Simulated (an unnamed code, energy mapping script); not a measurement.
**Spin model of CuH2O2 monolayer from collinear orders**

Wanted: the magnetic order of CuH2O2 monolayer, its couplings and an estimate of its ordering temperature, by LDA+U (9 eV).

Main program and level: unnamed code; LDA with U = 9 eV on Cu d, ortho-atomic projectors; plane waves, U on orthogonalised atomic orbitals unless named otherwise, collinear spin, no spin–orbit coupling.

## 1. The structure

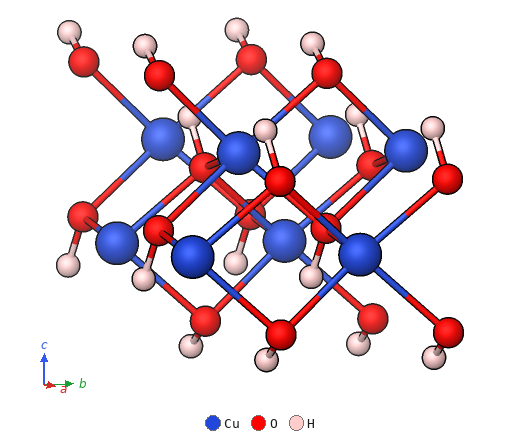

The cell as given, from the side, with the c axis up (copper blue, oxygen red, hydrogen pink). 2×2×1 cells are drawn.

The cell holds 10 atoms: 2 Cu, 4 O and 4 H. Its edges and angles: a = 5.244 Å, b = 2.957 Å, c = 20.213 Å, α = 90.0°, β = 90.0°, γ = 92.8°. It derives from CuH2O2. one layer cut from the bulk crystal, unrelaxed, 15 A of vacuum. Vacuum lies along c.

Coordinates:

```cif
data_structure
_symmetry_space_group_name_H-M 'P 1'
_symmetry_Int_Tables_number 1
_cell_length_a 5.2440
_cell_length_b 2.9571
_cell_length_c 20.2127
_cell_angle_alpha 90.000
_cell_angle_beta 90.000
_cell_angle_gamma 92.765
_cell_volume 313.07
loop_
_atom_site_label
_atom_site_type_symbol
_atom_site_fract_x
_atom_site_fract_y
_atom_site_fract_z
_atom_site_occupancy
Cu1 Cu 0.71539 0.45737 0.45988 1
O2 O 0.73815 0.97448 0.39391 1
O3 O 0.78838 0.94591 0.52298 1
O4 O 0.28837 0.44591 0.47702 1
Cu5 Cu 0.21539 0.95737 0.54012 1
H6 H 0.19553 0.39988 0.43547 1
O7 O 0.23815 0.47448 0.60610 1
H8 H 0.07103 0.46338 0.62894 1
H9 H 0.69553 0.89988 0.56453 1
H10 H 0.57103 0.96338 0.37106 1
```

The cell comes from a database of computed structures, and need not be the one that the compound takes in experiment.

A Hubbard U penalises fractional filling of the shell. It raises the cost of virtual hops to the neighbours, so couplings that rest on such hops usually weaken.

## 2. One set of occupation matrices for all orders

A corrected shell can settle in several orbital fillings. One parallel run, with an occupation width a fifth wider than the orders use, therefore is to supply the occupation matrices. All orders start from them.

input.yaml

```yaml
crystal:
  lattice:
    - [5.243995, 0.0, 0.0]
    - [-0.142648, 2.953667, 0.0]
    - [0.0, 0.0, 20.212658]
  atoms:
    - { symbol: Cu, position: [0.715393, 0.4573685, 0.459876], spin: 1.0 }
    - { symbol: O, position: [0.738151, 0.974483, 0.393905] }
    - { symbol: O, position: [0.788375, 0.945907, 0.522977] }
    - { symbol: O, position: [0.288375, 0.445907, 0.477023] }
    - { symbol: Cu, position: [0.215393, 0.9573685, 0.540124], spin: 1.0 }
    - { symbol: H, position: [0.195528, 0.399879, 0.43547] }
    - { symbol: O, position: [0.238151, 0.474483, 0.606095] }
    - { symbol: H, position: [0.071031, 0.463377, 0.628945] }
    - { symbol: H, position: [0.695528, 0.899879, 0.56453] }
    - { symbol: H, position: [0.571031, 0.963377, 0.371055] }
magnetization:
  spin_polarized: true
kpoints:
  mp_grid: { grid: [5, 9, 1] }
hamiltonian:
  xc: lda
  hubbard:
    sites: [{ species: Cu, l: d, u_eff: 9.0 }]
    projectors: ortho-atomic
scf:
  occupations: { method: fermi_dirac, width: 0.06 }
output:
  eigenvalues: true
```

Launch:

```sh
> dft run input.yaml --threads 4 --pin off --max-ram 8192MiB --backend cpu --events-out ev --progress --plain --runs-dir out
```

Numbers of over 12 decimals in the logs are rounded to 6 here.

Log:

```text
Engine: dft, aarch64-unknown-linux-gnu
Pseudopotentials: kind: paw
Pseudopotential: Cu, paw, valence charge 19, recommended cutoff 420 eV (normal), Cu.paw
Pseudopotential: O, paw, valence charge 6, recommended cutoff 420 eV (normal), O.paw
Pseudopotential: H, paw, valence charge 1, recommended cutoff 420 eV (normal), H.paw
Functional definition: SPW92
  exchange = slater_x
  correlation = pw_c
Crystal: 10 atoms, lattice volume = 313.074 Å³
Basis set: ecut = 420 eV, 6069 PW (Γ)
Bands: 44, of which v1, the nominal top of the filled ones, is band 33 counted from 1 (32 counted from 0)
Symmetry: 2 space group operations
Space group: Pc (ITA 7), of the structure as read, at distance tolerance 6.8e-5 Å
Magnetic group: BNS 7.24 (UNI 31), of the structure as read, at distance tolerance 6.8e-5 Å
k-points: 23 of 45 (time reversal used)
Non-local potential: Cu, projectors of the file, l = 0: 3, l = 1: 2, l = 2: 3, l = 3: 1
Non-local potential: O, projectors of the file, l = 0: 2, l = 1: 2, l = 2: 1
Non-local potential: H, projectors of the file, l = 0: 2, l = 1: 1
PAW form: soft (Blöchl's): semilocal exchange-correlation on the pseudo side does not see the compensation charge
PAW frozen core: Cu, regenerated for the run's functional, and the local potential with it (the file was generated under x = pbe(κ = 0.804, μ = 0.219515), c = pbe(β = 0.066725))
PAW frozen core: O, regenerated for the run's functional, and the local potential with it (the file was generated under x = pbe(κ = 0.804, μ = 0.219515), c = pbe(β = 0.066725))
PAW one-centre angular grid: Cu, 590 points (default); XC on 64 Gauss nodes
PAW one-centre angular grid: O, 110 points (default); XC on 64 Gauss nodes
PAW one-centre angular grid: H, 110 points (default); XC on 64 Gauss nodes
Initial density: superposition of atomic densities (neutral atoms: chi_scale 0, normalization atom)
Starting moments: Σ|m| = 2 μB on 2 of 10 sites
Initial wavefunctions: pseudopotential atomic-orbital guess
Functional: x = slater, c = lda
SCF iter   1: F=—  HF=-15394.138826 eV  |F-HF|=—  |Δ(HF+E_count)|=         —  Δρ=5.67e-2 (↑5.67e-2 ↓4.87e-2)  dr2=3.02e1  dr2_m=4.50e-1  M=2.000 μB ∫|m|=2.108 μB  β_m=0.30  ethr=3.10e-3  ⟨swp⟩=8.2  Hψ=9791  notcnv=0  defer=12
preconditioner: auto → Resta (q_TF=auto, 2.105 Å⁻¹)  ε∞=2.1  [insulator: Δε(μ)=0.771 eV  Ē_g=14.105 eV  σ=0.060 eV  W_gap=1.00  n_scr=34 (ndim 8)  ℏωp=14.8 eV  f_vac=0.671  D(μ)=0.02/eV (n_scr^D=0)  ε∞_Penn≈2.1  vacuum switching on, ρ_ref=1.4e-2 e/Å³]
spin=Collinear: Resta preconditioning applied to the charge; magnetization (m = ρ↑ − ρ↓) channel mixes plain (no charge-response kernel on spin).
[...]
Mixer restart at iter 29: flushing history
iter 30 met the thresholds in force, and the SCF goes on: an eigenvalue changes by 2.75 meV, over its tolerance of 1.00 meV (output.eigenvalues, Limitations)
SCF iter  30: F=-15388.698295 eV  HF=-15388.698295 eV  |F-HF|=2.20e-8  |Δ(HF+E_count)|=   1.95e-8  Δρ=1.83e-6 (↑1.51e-6 ↓1.83e-6)  dr2=2.64e-8  dr2_m=6.51e-10  M=2.000 μB ∫|m|=2.111 μB  β_m=1.00  ethr=1.16e-11  ⟨swp⟩=1.0  Hψ=5957  notcnv=0  κ⁻¹=1.0e0(r=1)
SCF iter  31: F=-15388.698295 eV  HF=-15388.698295 eV  |F-HF|=8.80e-10  |Δ(HF+E_count)|=   4.95e-9  Δρ=9.23e-7 (↑3.47e-7 ↓9.23e-7)  dr2=2.17e-9  dr2_m=4.37e-10  M=2.000 μB ∫|m|=2.111 μB  ethr=1.16e-11  ⟨swp⟩=1.2  Hψ=5701  notcnv=0
SCF 1 converged in 31 iterations: F = -15388.698295 eV  dr2 = 2.17e-9
[...]
SCF converged after 31 iterations
an eigenvalue changed by more than its tolerance at an iteration that met the thresholds in force, so the SCF went on 3 times, its first undamped step at iteration 29: the last check found none over its tolerance
Magnetization: 2.0000 μB (34.0000 up, 32.0000 down)
Absolute magnetization: 2.0822 μB (∫|ρ↑−ρ↓|, with the PAW one-centre terms)
Spin contamination: 0.0019 ħ² per cell (⟨S²⟩ above its minimum at these occupations)
Per-site moments (μB) at R_I (Å): [(0.658237, 0.804843), (0.078859, 0.408282), (0.054888, 0.403032), (0.054888, 0.403032), (0.658237, 0.804843), (0.000641811, 0.403032), (0.078859, 0.408282), (-0.000717851, 0.408282), (0.000641811, 0.403032), (-0.000717851, 0.408282)]
Free energy (F): -15388.698295 eV
Harris-Foulkes:  -15388.698295 eV  (|F-HF|=8.80e-10)
Internal energy: -15388.698295 eV  (E = F + TS)
E sigma→0 (E₀):  -15388.698295 eV
Entropy (-TS):   -0.000000 eV (-0.000 meV/atom)
Fermi energy:    -2.166361 eV
--- Per-component energies (eV) ---
  E_band       = -1797.330526
  E_kinetic    = 1338.827924
  E_local      = -65445.242445  (includes V_loc(G=0)·N_el)
  E_nonlocal   = 993.682930
  E_hartree    = 31538.567153
  E_xc         = -495.405475
  E_vxc        = -639.571114  (∫ρ·V_xc dr)
  E_hubbard    = 2.404444  (on-site DFT+U / exact-exchange correction)
  E_vhub       = -79.321692  (the Hubbard potential's part of the band-sum identity)
  E_paw        = -3771.905562  (= ΣΔE_a)
  E_vpaw       = -1042.854682  (= ΣTr[D̂ρ^β])
  E_aug_tail   = 0.005882  (compensation charges beyond the density's cutoff)
  E_ewald      = 20449.079848
  E_core_change = 1.287006  (= ΣΔE_core)
  E_smearing   = -0.000000  (= −TS)
  E_closure    = 0.000000  (closes the sum)
  Σ components = -15388.698295   (vs F -15388.698295, Δ=0.00e0)
--- Band table (eV; the first three rows and the last of 46) ---
  k-point 0 ↑: bands = [... 29 lower, -4.3637, -4.3043, -4.2305, -3.0663, -2.9884, -0.1934, 0.9310, 2.6526, ... 7 higher]
  k-point 1 ↑: bands = [... 29 lower, -4.6105, -4.3102, -4.2925, -3.3398, -3.3294, 0.1764, 1.1845, 2.8632, ... 7 higher]
  k-point 2 ↑: bands = [... 29 lower, -4.9277, -4.6469, -4.4360, -3.7762, -3.7441, 1.0354, 1.8086, 3.4400, ... 7 higher]
  k-point 22 ↓: bands = [... 29 lower, -4.4145, -3.8190, -3.7374, -0.9377, -0.9071, 1.3416, 1.9725, 2.8408, ... 7 higher]
Occupation matrices written to <dir>
```

Run time: 52 s. Hardware: 4 threads of Arm Neoverse V1, shared host; peak memory 0.93 GiB; 3.3 min of CPU time.

The column dr2 measures how far the density is from self-consistency, as an energy; F and HF (Harris–Foulkes) agree once it is small.

This step gave:

```yaml
final_state: ferromagnetic
electrons_in_the_corrected_shells: 9.348, 9.348 e
largest_moment: 0.658 μB
```

## 3. Order 1: parallel, cell A of 20 atoms

Each cell gets its own parallel run on the same mesh, so that most of the mesh error cancels in the differences.

input.yaml

```yaml
crystal:
  lattice:
    - [5.101347, 2.953667, 0.0]
    - [-0.285296, 5.907334, 0.0]
    - [0.0, 0.0, 20.212658]
  atoms:
    - { symbol: Cu, position: [0.715393, 0.87098775, 0.459876], spin: 1.0 }
    - { symbol: Cu, position: [0.715393, 0.37098775, 0.459876], spin: 1.0 }
    - { symbol: O, position: [0.738151, 0.118166, 0.393905] }
    - { symbol: O, position: [0.738151, 0.618166, 0.393905] }
    - { symbol: O, position: [0.788375, 0.078766, 0.522977] }
    - { symbol: O, position: [0.788375, 0.578766, 0.522977] }
    - { symbol: O, position: [0.288375, 0.078766, 0.477023] }
    - { symbol: O, position: [0.288375, 0.578766, 0.477023] }
    - { symbol: Cu, position: [0.215393, 0.37098775, 0.540124], spin: 1.0 }
    - { symbol: Cu, position: [0.215393, 0.87098775, 0.540124], spin: 1.0 }
    - { symbol: H, position: [0.195528, 0.1021755, 0.43547] }
    - { symbol: H, position: [0.195528, 0.6021755, 0.43547] }
    - { symbol: O, position: [0.238151, 0.118166, 0.606095] }
    - { symbol: O, position: [0.238151, 0.618166, 0.606095] }
    - { symbol: H, position: [0.071031, 0.196173, 0.628945] }
    - { symbol: H, position: [0.071031, 0.696173, 0.628945] }
    - { symbol: H, position: [0.695528, 0.1021755, 0.56453] }
    - { symbol: H, position: [0.695528, 0.6021755, 0.56453] }
    - { symbol: H, position: [0.571031, 0.196173, 0.371055] }
    - { symbol: H, position: [0.571031, 0.696173, 0.371055] }
magnetization:
  spin_polarized: true
kpoints:
  mp_grid: { grid: [5, 5, 1] }
hamiltonian:
  xc: lda
  hubbard:
    sites:
      - { species: Cu, l: d, u_eff: 9.0 }
      - { site: 0, l: d, u_eff: 9.0, starting_ns: [{ spin: up, occupation_matrix: cu1_major }, { spin: down, occupation_matrix: cu1_minor }] }
      - { site: 1, l: d, u_eff: 9.0, starting_ns: [{ spin: up, occupation_matrix: cu1_major }, { spin: down, occupation_matrix: cu1_minor }] }
      - { site: 8, l: d, u_eff: 9.0, starting_ns: [{ spin: up, occupation_matrix: cu5_major }, { spin: down, occupation_matrix: cu5_minor }] }
      - { site: 9, l: d, u_eff: 9.0, starting_ns: [{ spin: up, occupation_matrix: cu5_major }, { spin: down, occupation_matrix: cu5_minor }] }
    projectors: ortho-atomic
    occupation_matrices:
      cu1_major:
        matrix:
          - [0.997, 0.0, 0.0, 0.002, 0.0]
          - [0.0, 0.998, 0.0, -0.001, 0.0]
          - [0.0, 0.0, 0.995, -0.001, 0.0]
          - [0.002, -0.001, -0.001, 0.993, 0.0]
          - [0.0, 0.0, 0.0, 0.0, 0.998]
      cu1_minor:
        matrix:
          - [0.996, -0.001, 0.025, 0.003, -0.002]
          - [-0.001, 0.998, 0.019, 0.0, -0.002]
          - [0.025, 0.019, 0.387, -0.028, 0.05]
          - [0.003, 0.0, -0.028, 0.991, 0.002]
          - [-0.002, -0.002, 0.05, 0.002, 0.994]
      cu5_major:
        matrix:
          - [0.997, 0.0, 0.0, 0.002, 0.0]
          - [0.0, 0.998, 0.0, 0.001, 0.0]
          - [0.0, 0.0, 0.995, 0.001, 0.0]
          - [0.002, 0.001, 0.001, 0.993, 0.0]
          - [0.0, 0.0, 0.0, 0.0, 0.998]
      cu5_minor:
        matrix:
          - [0.996, 0.001, -0.025, 0.003, -0.002]
          - [0.001, 0.998, 0.019, 0.0, 0.002]
          - [-0.025, 0.019, 0.387, 0.028, -0.05]
          - [0.003, 0.0, 0.028, 0.991, 0.002]
          - [-0.002, 0.002, -0.05, 0.002, 0.994]
scf:
  occupations: { method: fermi_dirac, width: 0.05 }
output:
  eigenvalues: true
```

Log:

```text
[...]
Crystal: 20 atoms, lattice volume = 626.148 Å³
Basis set: ecut = 420 eV, 12217 PW (Γ)
Bands: 88, of which v1, the nominal top of the filled ones, is band 66 counted from 1 (65 counted from 0)
Symmetry: 4 space group operations
[...]
k-points: 13 of 25 (time reversal used)
[...]
Starting moments: Σ|m| = 4 μB on 4 of 20 sites
[...]
SCF iter   1: F=—  HF=-30797.549195 eV  |F-HF|=—  |Δ(HF+E_count)|=         —  Δρ=6.14e-2 (↑5.67e-2 ↓6.14e-2)  dr2=7.49e1  dr2_m=9.97e-1  M=4.000 μB ∫|m|=4.194 μB  β_m=1.00  ethr=3.10e-3  ⟨swp⟩=7.3  Hψ=10416  notcnv=0  defer=86
[...]
SCF iter   6: F=—  HF=-30777.360310 eV  |F-HF|=—  |Δ(HF+E_count)|=   3.48e-2  Δρ=4.51e-3 (↑2.89e-3 ↓4.51e-3)  dr2=2.06e-2  dr2_m=7.69e-2  M=4.000 μB ∫|m|=4.184 μB  β_m=0.30  ethr=1.23e-5  ⟨swp⟩=2.3  Hψ=3237  notcnv=0  defer=361
[...]
spin-set hold released at iteration 6 (site moments contracting): the magnetisation degrees of freedom join the quasi-Newton model from the next iteration; the mixer history was flushed
SCF iter   7: F=—  HF=-30777.377011 eV  |F-HF|=—  |Δ(HF+E_count)|=   1.67e-2  Δρ=2.92e-3 (↑2.34e-3 ↓2.92e-3)  dr2=5.30e-3  dr2_m=3.87e-2  M=4.000 μB ∫|m|=4.192 μB  β_m=0.63  ethr=1.23e-5  ⟨swp⟩=2.1  Hψ=2435  notcnv=0  defer=361
[...]
SCF iter  17: F=-30777.396699 eV  HF=-30777.396699 eV  |F-HF|=2.26e-10  |Δ(HF+E_count)|=  8.19e-10  Δρ=3.60e-7 (↑1.27e-7 ↓3.60e-7)  dr2=8.48e-10  dr2_m=1.13e-10  M=4.000 μB ∫|m|=4.220 μB  ethr=1.66e-12  ⟨swp⟩=2.0  Hψ=5894  notcnv=0
SCF 1 converged in 17 iterations: F = -30777.396699 eV  dr2 = 8.48e-10
[...]
SCF converged after 17 iterations
[...]
Magnetization: 4.0000 μB (68.0000 up, 64.0000 down)
Absolute magnetization: 4.1635 μB (∫|ρ↑−ρ↓|, with the PAW one-centre terms)
[...]
Per-site moments (μB) at R_I (Å): [(0.658235, 0.804843), (0.658235, 0.804843), (0.078859, 0.408282), (0.078859, 0.408282), (0.054888, 0.403032), (0.054888, 0.403032), (0.054888, 0.403032), (0.054888, 0.403032), (0.658235, 0.804843), (0.658235, 0.804843), (0.000641934, 0.403032), (0.000641934, 0.403032), (0.078859, 0.408282), (0.078859, 0.408282), (-0.000717905, 0.408282), (-0.000717905, 0.408282), (0.000641934, 0.403032), (0.000641934, 0.403032), (-0.000717905, 0.408282), (-0.000717905, 0.408282)]
Free energy (F): -30777.396699 eV
[...]
Internal energy: -30777.396699 eV  (E = F + TS)
E sigma→0 (E₀):  -30777.396699 eV
Entropy (-TS):   -0.000000 eV (-0.000 meV/atom)
Fermi energy:    -2.162252 eV
[...]
--- Specified on-site occupations, and those of the state reported ---
  electrons in the specified blocks: 37.3880 specified, 37.3914 found
  site 1 (l=d) ↓: largest change of an orbital's occupation 0.0010; electrons 4.3660 specified, 4.3656 found; spectral distance 0.0009
[...]
site 8 (l=d) ↑: largest change of an orbital's occupation 0.0009; electrons 4.9810 specified, 4.9822 found; spectral distance 0.0007
[...]
--- Band table (eV; the first three rows and the last of 26) ---
  k-point 0 ↑: bands = [... 62 lower, -4.3043, -4.2305, -3.6199, -3.4949, -3.0663, -2.9884, -0.1934, 0.9310, ... 18 higher]
  k-point 1 ↑: bands = [... 62 lower, -4.2985, -4.2285, -3.6370, -3.5545, -3.2870, -3.2715, 0.1751, 1.1847, ... 18 higher]
  k-point 2 ↑: bands = [... 62 lower, -4.4723, -4.3209, -3.7098, -3.6980, -3.6732, -3.6508, 1.0331, 1.8275, ... 18 higher]
  k-point 12 ↓: bands = [... 62 lower, -3.7645, -3.7436, -1.1683, -1.1506, -0.8986, -0.8808, 1.7921, 1.8676, ... 18 higher]
Occupation matrices written to <dir>
```

It took 87 s on 4 threads; peak memory 2.1 GiB; 5.6 min of CPU time.

Spin moment in the sphere by atom:

```csv
atom,spin moment in the sphere (μB)
Cu1,0.658
Cu2,0.658
O3,0.079
O4,0.079
O5,0.055
O6,0.055
O7,0.055
O8,0.055
Cu9,0.658
Cu10,0.658
H11,0.001
H12,0.001
O13,0.079
O14,0.079
H15,-0.001
H16,-0.001
H17,0.001
H18,0.001
H19,-0.001
H20,-0.001
```

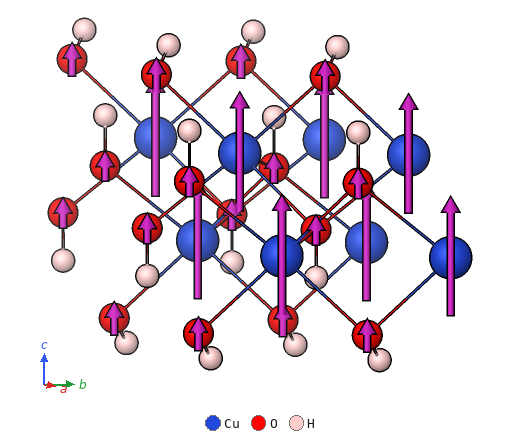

Spin moment in the sphere as arrows, the longest 0.658 μB. Up and down stand for the sign. Arrows give size and sign along the axis of quantisation, drawn up and down the page. Each arrow also spans its atom, so small moments look longer than they are. 2×1×1 cells are drawn.

The run ends ferromagnetic.

(Part 1 of 2 ends here.)

[Logs and program files are shortened in this print: banners, set-up blocks, solver, clock and traceback lines can be left out without a mark of their own.]

[Logs are printed without paths, hosts, clocks, repeated set-up lines and the standing remarks that a program may print on its own settings, such as how far it seeks lower states.]

[Hosts, paths, dates, database ids (printed as entryN), source tags and the programs' standing remarks are cut or masked in the printed files.]

[Where a cell is said to come from a database of computed structures, the database is the Materials Project.]
